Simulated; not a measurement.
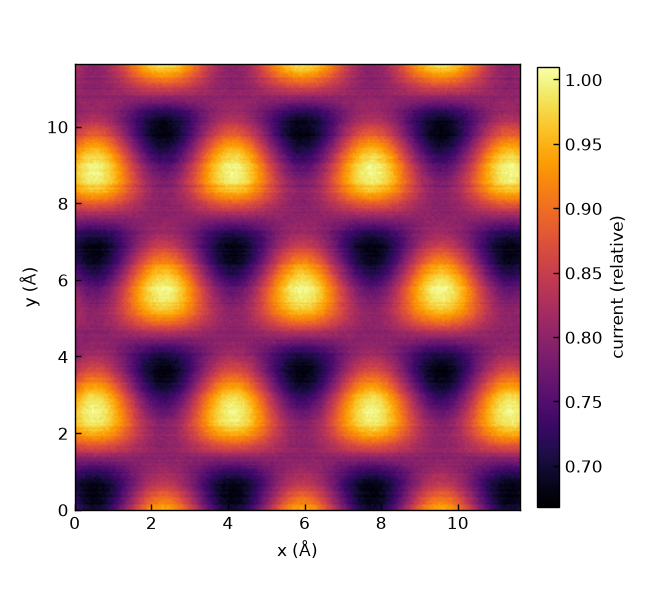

Simulated STM image (constant-height image 3.0 Å above the topmost atom, sample bias +1.50 V). Noise was added.

Model: Tersoff–Hamann, s-wave tip, no tip–sample forces. Bias windows are sharp sums over the levels of the k mesh.

Question: What is the lattice of this pattern?

Answer: The pattern repeats on a hexagonal lattice with shortest vectors of 3.6 Å at 60° (or 120°), a cell of 11.4 Å², with 1 maximum above 60 % of the range in each cell.

The surface:

Monolayer TiBr2. The brightest spots lie over the top Br atoms; the darkest points are over the sites above the Ti atoms 1.6 Å below the top plane.

Level of theory: DFT PBE+D3(BJ), scalar-relativistic, plane waves, PAW. Cutoff 420 eV, 24 × 24 k-points, Gaussian smearing 0.05 eV, dipole correction. Collinear spin, net moment 1.9 μB a cell; the stability of this spin state wasn't checked. No Hubbard term, so a correlated insulator may come out metallic. The run warns that the functional's potential is rough in the thin density of the vacuum, where the tip is; weak contrasts and barriers may feel it.

Timing: 3 timed runs behind this (inputs of 3 atoms) took 23 s to 1.8 min of wall time each, on one thread of Arm Neoverse V1. Of these: PBE+D3(BJ) relaxation, 23 s. Launch command: `dft run input.yaml --threads 1 --pin off --max-ram 2211MiB --backend cpu --events-out ev --progress --plain --runs-dir out`. The hosts were shared, and the program was a development build.
